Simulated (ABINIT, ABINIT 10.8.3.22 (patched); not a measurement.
## TaAgO3 (Pm-3m): changed settings of a GW run in ABINIT

What do changed inputs do to GW on TaAgO3 (Pm-3m)?

Main program and level: ABINIT 10.8.3.22 (patched build); PBEsol and many-body steps on it, plane waves.

### Step 1. The starting structure

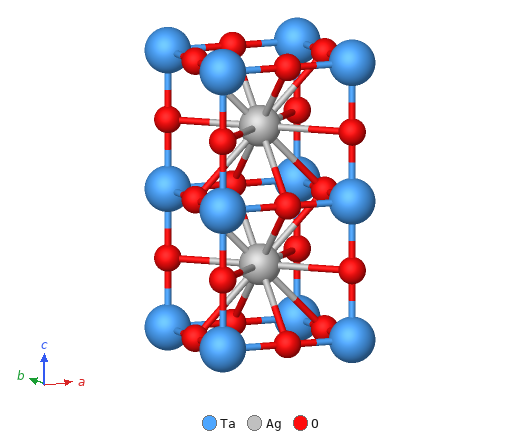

The cell as given, slightly off an axis (tantalum blue, silver light grey, oxygen red). 1×1×2 cells are drawn. Some periodic images of atoms are drawn too.

The cell and positions are those that the Materials Project relaxed with its own functionals (PBE, PBE+U or r2SCAN), kept fixed. Spin-orbit coupling is left out unless a step names it.

### Step 2. Screening, 2×2×2 mesh, 46 bands, screening to 87.1 eV

This step: ABINIT 10.8.3.22 (patched build); RPA screening on PBEsol, plane waves, norm-conserving pseudopotentials.

The RPA dielectric matrix is built and inverted for each q.

Contents of run.abi:

```
acell 3*1.0 Angstrom
rprim 
  3.999370000000 0.000000000000 0.000000000000
  0.000000000000 3.999370000000 0.000000000000
  0.000000000000 0.000000000000 3.999370000000
ntypat 3
znucl 73 47 8
natom 5
typat 1 2 3 3 3
xred 
  0.000000000000 0.000000000000 0.000000000000
  0.500000000000 0.500000000000 0.500000000000
  0.000000000000 0.000000000000 0.500000000000
  0.000000000000 0.500000000000 0.000000000000
  0.500000000000 0.000000000000 0.000000000000
pp_dirpath "pseudos"
pseudos "Ta.upf, Ag.upf, O.upf"
ecut 37
ngkpt 2 2 2
nshiftk 1
shiftk 0 0 0
kptopt 1
chksymbreak 0
istwfk *1
occopt 1
irdwfk 1
optdriver 3
nband 46
ecuteps 3.2
inclvkb 2
awtr 1
symchi 1
indata_prefix "in"
outdata_prefix "out"
tmpdata_prefix "tmp"
```

Started as:

```sh
> abinit run.abi > log
```

Output:

```text
.Version 10.8.3.22 of ABINIT. v10.8.2 released Aug 2026.

 Symmetries : space group Pm -3 m (#221); Bravais cP (primitive cubic)
[... echo of the input left out ...]
== DATASET  1 ==================================================================
-   mpi_nproc: 1, omp_nthreads: -1 (-1 if OMP is not activated)

--- !DatasetInfo
iteration_state: {dtset: 1, }
dimensions: {natom: 5, nkpt: 4, mband: 46, nsppol: 1, nspinor: 1, nspden: 1, mpw: 4697, }
cutoff_energies: {ecut:  37.0, pawecutdg:  -1.0, }
electrons: {nelect:   5.00000000E+01, charge:   0.00000000E+00, occopt:   1.00000000E+00, tsmear:   1.00000000E-02, }

 SCREENING: Calculation of the susceptibility and dielectric matrices

 Based on a program developped by R.W. Godby, V. Olevano, G. Onida, and L. Reining.
 Incorporated in ABINIT by V. Olevano, G.-M. Rignanese, and M. Torrent.
.Using double precision arithmetic ; gwpc =  8

[... cell and pseudopotentials left out ...]
--------------------------------------------------------------------------------

 ==== K-mesh for the wavefunctions ====
 Number of points in the irreducible wedge :     4
[... list of points left out ...]
 Together with 48 symmetry operations and time-reversal symmetry
 yields     8 points in the full Brillouin Zone.

 ==== Q-mesh for the screening function ====
 Number of points in the irreducible wedge :     4
[... list of points left out ...]
 Together with 48 symmetry operations and time-reversal symmetry
 yields     8 points in the full Brillouin Zone.

 setmesh: FFT mesh size selected  =    27x   27x   27
          total number of points  =        19683

 vcoul_init : cutoff-mode = AUXILIARY_FUNCTION
 q-points for optical limit:   1
     1)      0.000010    0.000020    0.000030

- screening: taking advantage of time-reversal symmetry
- Maximum band index for partially occupied states nbvw = 25
- Remaining bands to be divided among processors   nbcw = 21
- Number of bands treated by each node ~21

 Number of electrons calculated from density =   50.0000; Expected =   50.0000
 average of density, n =  0.115824
 r_s =    1.2726
 omega_plasma =   32.8288 [eV]

 calculating chi0 at frequencies [eV] :
  1    0.000000E+00    0.000000E+00
  2    0.000000E+00    3.282879E+01

--------------------------------------------------------------------------------
  q-point number  1        q = ( 0.000000, 0.000000, 0.000000) [r.l.u.]
--------------------------------------------------------------------------------
[... chi0 elements left out ...]
 For q-point:  0.000010 0.000020 0.000030
  dielectric constant =  11.6181
  dielectric constant without local fields =  12.0048

  Average fulfillment of the sum rule on Im[epsilon] for q-point    1 :     21.54  [%]
[... wings left out ...]
  q-point number  2        q = ( 0.500000, 0.000000, 0.000000) [r.l.u.]
--------------------------------------------------------------------------------
[... chi0 elements left out ...]
  Average fulfillment of the sum rule on Im[epsilon] for q-point    2 :     31.58  [%]

 [... 2 further q-points ...]
```

The job ended after 13 s (1 MPI rank of Arm Neoverse V1, shared host; peak memory 0.24 GiB).

This step gave:

```yaml
eps_infinity_with_local_fields_on_this_mesh_along_the_program_s_q_direction: 11.62
the_same_without_local_fields: 12.00
plasma_frequency: 32.83 eV
plane_waves_in_the_screening_matrix: 123
```

Local fields lower ε∞ by 3 %. On a Γ-centred mesh this coarse the value itself is usually too large, while a short band sum pulls it down.

### Step 3. Base

The self-energy is evaluated for the states that the input lists, and the levels follow from it, in one-shot runs by the linearised quasiparticle equation.

This step: G0W0 on PBEsol, plane waves, norm-conserving pseudopotentials.

run.abi, as its differences from that of step 2:

```diff
@@ -26,8 +26,19 @@
 irdwfk 1
-optdriver 3
+optdriver 4
 nband 46
+gwcalctyp 0
+ecutsigx 37
+symsigma 1
+nkptgw 3
+kptgw 
+  0.5000000000 0.5000000000 0.0000000000
+  0.0000000000 0.0000000000 0.0000000000
+  0.5000000000 0.0000000000 0.0000000000
+bdgw 
+  23 27
+  23 29
+  24 28
 ecuteps 3.2
-inclvkb 2
-awtr 1
-symchi 1
+irdscr 1
+ppmodel 1
 indata_prefix "in"
```

Started as:

```sh
> abinit run.abi > log
```

Output:

```text
.Version 10.8.3.22 of ABINIT. v10.8.2 released Aug 2026.

 Symmetries : space group Pm -3 m (#221); Bravais cP (primitive cubic)
[... echo of the input left out ...]
== DATASET  1 ==================================================================
-   mpi_nproc: 1, omp_nthreads: -1 (-1 if OMP is not activated)

--- !DatasetInfo
iteration_state: {dtset: 1, }
dimensions: {natom: 5, nkpt: 4, mband: 46, nsppol: 1, nspinor: 1, nspden: 1, mpw: 4697, }
cutoff_energies: {ecut:  37.0, pawecutdg:  -1.0, }
electrons: {nelect:   5.00000000E+01, charge:   0.00000000E+00, occopt:   1.00000000E+00, tsmear:   1.00000000E-02, }

 SIGMA: Calculation of the GW corrections

 Based on a program developped by R.W. Godby, V. Olevano, G. Onida, and L. Reining.
 Incorporated in ABINIT by V. Olevano, G.-M. Rignanese, and M. Torrent.
.Using double precision arithmetic ; gwpc =  8

[... cell and pseudopotentials left out ...]
--------------------------------------------------------------------------------

 ==== K-mesh for the wavefunctions ====
 Number of points in the irreducible wedge :     4
[... list of points left out ...]
 Together with 48 symmetry operations and time-reversal symmetry
 yields     8 points in the full Brillouin Zone.

 ==== Q-mesh for screening function ====
 Number of points in the irreducible wedge :     4
[... list of points left out ...]
 Together with 48 symmetry operations and time-reversal symmetry
 yields     8 points in the full Brillouin Zone.

 vcoul_init : cutoff-mode = AUXILIARY_FUNCTION
 q-points for optical limit:   1
     1)      0.000010    0.000020    0.000030
 setmesh: FFT mesh size selected  =    45x   45x   45
          total number of points  =        91125

 Number of electrons calculated from density =   50.0000; Expected =   50.0000
 average of density, n =  0.115824
 r_s =    1.2726
 omega_plasma =   32.8288 [eV]

 === KS Band Gaps ===
  >>>> For spin  1
   Minimum direct gap =   2.1713 [eV], located at k-point      :   0.5000  0.0000  0.0000
   Fundamental gap    =   1.5877 [eV], Top of valence bands at :   0.5000  0.5000  0.0000
                                       Bottom of conduction at :   0.0000  0.0000  0.0000
 SIGMA fundamental parameters:
 PLASMON POLE MODEL  1
 number of plane-waves for SigmaX                 4697
 number of plane-waves for SigmaC and W            123
 number of plane-waves for wavefunctions          4697
 number of bands                                    46
 number of independent spin polarizations            1
 number of spinorial components                      1
 number of k-points in IBZ                           4
 number of q-points in IBZ                           4
 number of symmetry operations                      48
 number of k-points in BZ                            8
 number of q-points in BZ                            8
 number of frequencies for dSigma/dE                 9
 frequency step for dSigma/dE [eV]                0.25
 number of omega for Sigma on real axis              0
 max omega for Sigma on real axis  [eV]           0.00
 zcut for avoiding poles [eV]                     0.10

 EPSILON^-1 parameters (SCR file):
 dimension of the eps^-1 matrix on file            123
 dimension of the eps^-1 matrix used               123
 number of plane-waves for wavefunctions          4697
 number of bands                                    46
 number of q-points in IBZ                           4
 number of frequencies                               2
 number of real frequencies                          1
 number of imag frequencies                          1

 matrix elements of self-energy operator (all in [eV])

 Perturbative Calculation

--- !SelfEnergy_ee
iteration_state: {dtset: 1, }
kpoint     : [   0.500,    0.500,    0.000, ]
spin       : 1
KS_gap     :    4.691
QP_gap     :    6.479
Delta_QP_KS:    1.787
data: !SigmaeeData |
     Band     E0 <VxcDFT>   SigX SigC(E0)      Z dSigC/dE  Sig(E)    E-E0       E
       23   5.502 -23.721 -29.563   5.518   0.782  -0.279 -23.975  -0.254   5.248
       24   5.502 -23.721 -29.563   5.518   0.782  -0.279 -23.975  -0.254   5.248
       25   6.058 -21.399 -26.342   5.438   0.766  -0.305 -21.019   0.380   6.437
       26  10.749 -17.780 -11.510  -3.543   0.794  -0.259 -15.613   2.167  12.916
       27  10.749 -17.780 -11.510  -3.543   0.794  -0.259 -15.613   2.167  12.916

--- !SelfEnergy_ee
iteration_state: {dtset: 1, }
kpoint     : [   0.000,    0.000,    0.000, ]
spin       : 1
KS_gap     :    2.709
QP_gap     :    3.702
Delta_QP_KS:    0.993
data: !SigmaeeData |
     Band     E0 <VxcDFT>   SigX SigC(E0)      Z dSigC/dE  Sig(E)    E-E0       E
       23   4.936 -20.181 -25.375   5.703   0.764  -0.308 -19.792   0.388   5.325
[...]
--- !SelfEnergy_ee
iteration_state: {dtset: 1, }
kpoint     : [   0.500,    0.000,    0.000, ]
spin       : 1
KS_gap     :    2.171
QP_gap     :    4.130
Delta_QP_KS:    1.959
data: !SigmaeeData |
     Band     E0 <VxcDFT>   SigX SigC(E0)      Z dSigC/dE  Sig(E)    E-E0       E
[...]
26   8.058 -14.934  -8.814  -3.744   0.822  -0.217 -12.981   1.952  10.010
       27  10.688 -17.776 -11.640  -3.437   0.795  -0.258 -15.630   2.146  12.834
       28  10.688 -17.776 -11.640  -3.437   0.795  -0.258 -15.630   2.146  12.834

== END DATASET(S) ==============================================================
================================================================================

 -outvars: echo values of variables after computation  --------
           etotal      0.0000000000E+00
            nband          46
             nkpt           4
          spgroup         221
 [... the other variables as echoed above ...]

 Calculation completed.
```

It took 9.5 s on 1 MPI rank; peak memory 0.27 GiB.

This step gave:

```
G0W0 gap on the points computed              : 2.589 eV
starting gap on the mesh                     : 1.588 eV
k of the valence top                         : 0.5, 0.5, 0
k of the conduction bottom                   : 0, 0, 0
Z at the valence top                         : 0.766
Z at the conduction bottom                   : 0.832
least direct G0W0 gap on the computed points : 3.701 eV
```

The gap on the mesh goes from 1.59 eV to 2.59 eV, a correction of +1.00 eV.

### Step 4. Broadening of the poles

run.abi, as its differences from that of step 3:

```diff
@@ -43,2 +43,3 @@
 ppmodel 1
+zcut 0.01 eV
 indata_prefix "in"
```

Started as:

```sh
> abinit run.abi > log
```

Output:

```text
.Version 10.8.3.22 of ABINIT. v10.8.2 released Aug 2026.

 Symmetries : space group Pm -3 m (#221); Bravais cP (primitive cubic)
[... echo of the input left out ...]
== DATASET  1 ==================================================================
-   mpi_nproc: 1, omp_nthreads: -1 (-1 if OMP is not activated)

--- !DatasetInfo
iteration_state: {dtset: 1, }
dimensions: {natom: 5, nkpt: 4, mband: 46, nsppol: 1, nspinor: 1, nspden: 1, mpw: 4697, }
cutoff_energies: {ecut:  37.0, pawecutdg:  -1.0, }
electrons: {nelect:   5.00000000E+01, charge:   0.00000000E+00, occopt:   1.00000000E+00, tsmear:   1.00000000E-02, }

 SIGMA: Calculation of the GW corrections

 Based on a program developped by R.W. Godby, V. Olevano, G. Onida, and L. Reining.
 Incorporated in ABINIT by V. Olevano, G.-M. Rignanese, and M. Torrent.
.Using double precision arithmetic ; gwpc =  8

[... cell and pseudopotentials left out ...]
--------------------------------------------------------------------------------

 ==== K-mesh for the wavefunctions ====
 Number of points in the irreducible wedge :     4
[... list of points left out ...]
 Together with 48 symmetry operations and time-reversal symmetry
 yields     8 points in the full Brillouin Zone.

 ==== Q-mesh for screening function ====
 Number of points in the irreducible wedge :     4
[... list of points left out ...]
 Together with 48 symmetry operations and time-reversal symmetry
 yields     8 points in the full Brillouin Zone.

 vcoul_init : cutoff-mode = AUXILIARY_FUNCTION
 q-points for optical limit:   1
     1)      0.000010    0.000020    0.000030
 setmesh: FFT mesh size selected  =    45x   45x   45
          total number of points  =        91125

 Number of electrons calculated from density =   50.0000; Expected =   50.0000
[...]
number of plane-waves for wavefunctions          4697
 number of bands                                    46
 number of q-points in IBZ                           4
 number of frequencies                               2
 number of real frequencies                          1
 number of imag frequencies                          1

 matrix elements of self-energy operator (all in [eV])

 Perturbative Calculation

--- !SelfEnergy_ee
iteration_state: {dtset: 1, }
kpoint     : [   0.500,    0.500,    0.000, ]
spin       : 1
KS_gap     :    4.691
QP_gap     :    6.481
Delta_QP_KS:    1.790
data: !SigmaeeData |
     Band     E0 <VxcDFT>   SigX SigC(E0)      Z dSigC/dE  Sig(E)    E-E0       E
       23   5.502 -23.721 -29.563   5.518   0.782  -0.278 -23.975  -0.254   5.248
       24   5.502 -23.721 -29.563   5.518   0.782  -0.278 -23.975  -0.254   5.248
       25   6.058 -21.399 -26.342   5.438   0.767  -0.305 -21.019   0.380   6.438
[...]
--- !SelfEnergy_ee
iteration_state: {dtset: 1, }
kpoint     : [   0.000,    0.000,    0.000, ]
spin       : 1
KS_gap     :    2.709
QP_gap     :    3.702
Delta_QP_KS:    0.993
data: !SigmaeeData |
     Band     E0 <VxcDFT>   SigX SigC(E0)      Z dSigC/dE  Sig(E)    E-E0       E
[...]
--- !SelfEnergy_ee
iteration_state: {dtset: 1, }
kpoint     : [   0.500,    0.000,    0.000, ]
spin       : 1
KS_gap     :    2.171
QP_gap     :    4.132
Delta_QP_KS:    1.960
data: !SigmaeeData |
     Band     E0 <VxcDFT>   SigX SigC(E0)      Z dSigC/dE  Sig(E)    E-E0       E
[...]
27  10.688 -17.776 -11.640  -3.437   0.795  -0.257 -15.629   2.147  12.834
       28  10.688 -17.776 -11.640  -3.437   0.795  -0.257 -15.629   2.147  12.834

== END DATASET(S) ==============================================================
================================================================================

 -outvars: echo values of variables after computation  --------
           etotal      0.0000000000E+00
            nband          46
             nkpt           4
          spgroup         221
 [... the other variables as echoed above ...]

 Calculation completed.
```

Run time: 9.5 s. Hardware: 1 MPI rank; peak memory 0.27 GiB.

Numbers from this step:

```
G0W0 gap on the points computed              : 2.588 eV
starting gap on the mesh                     : 1.588 eV
k of the valence top                         : 0.5, 0.5, 0
k of the conduction bottom                   : 0, 0, 0
Z at the valence top                         : 0.767
Z at the conduction bottom                   : 0.832
least direct G0W0 gap on the computed points : 3.701 eV
```

Against G0W0 in ABINIT (2×2×2 mesh, 46 bands, screening to 87.1 eV, Godby-Needs plasmon pole), the gap moves by −0.001 eV.

### Step 5. No symmetry in the self-energy

run.abi, as its differences from that of step 4:

```diff
@@ -30,3 +30,3 @@
 ecutsigx 37
-symsigma 1
+symsigma 0
 nkptgw 3
@@ -43,3 +43,2 @@
 ppmodel 1
-zcut 0.01 eV
 indata_prefix "in"
```

Started as:

```sh
> abinit run.abi > log
```

Output:

```text
.Version 10.8.3.22 of ABINIT. v10.8.2 released Aug 2026.

 Symmetries : space group Pm -3 m (#221); Bravais cP (primitive cubic)
[... echo of the input left out ...]
== DATASET  1 ==================================================================
-   mpi_nproc: 1, omp_nthreads: -1 (-1 if OMP is not activated)

--- !DatasetInfo
iteration_state: {dtset: 1, }
dimensions: {natom: 5, nkpt: 4, mband: 46, nsppol: 1, nspinor: 1, nspden: 1, mpw: 4697, }
cutoff_energies: {ecut:  37.0, pawecutdg:  -1.0, }
[...]
Band     E0 <VxcDFT>   SigX SigC(E0)      Z dSigC/dE  Sig(E)    E-E0       E
[...]
27  10.688 -17.776 -11.640  -3.432   0.795  -0.258 -15.626   2.150  12.838
       28  10.688 -17.776 -11.640  -3.442   0.795  -0.258 -15.634   2.142  12.830

== END DATASET(S) ==============================================================
================================================================================

 -outvars: echo values of variables after computation  --------
           etotal      0.0000000000E+00
            nband          46
             nkpt           4
          spgroup         221
 [... the other variables as echoed above ...]

 Calculation completed.
```

The job ended after 13 s (1 MPI rank; peak memory 0.28 GiB).

This step gave:

```
G0W0 gap on the points computed              : 2.589 eV
starting gap on the mesh                     : 1.588 eV
k of the valence top                         : 0.5, 0.5, 0
k of the conduction bottom                   : 0, 0, 0
least direct G0W0 gap on the computed points : 3.7 eV
```

Against G0W0 in ABINIT (2×2×2 mesh, 46 bands, screening to 87.1 eV, Godby-Needs plasmon pole), the gap moves by +0.000 eV.

(Continued in part 2 of 3.)

[Paths, hosts, dates, memory and timing lines, banners, echoed tables and standing remarks are left out of the program output.]

[Logs are printed without paths, hosts, clocks, repeated set-up lines and the standing remarks that a program may print on its own settings, such as how far it seeks lower states.]

[Runs of the session that timed out or met a known fault of the program may be left out.]

[Hosts, paths, dates, database ids (printed as entryN), source tags and the programs' standing remarks are cut or masked in the printed files.]

[G0W0 gaps are taken among the corrected bands and points alone; a level outside them can change the order at an edge.]

[Where the unnamed code stands beside ABINIT at settings called matched, ABINIT's density can come from a denser mesh and the files from another edition; pairs whose starting gaps differed by over 0.03 eV were left out, so agreement reads better than it is.]
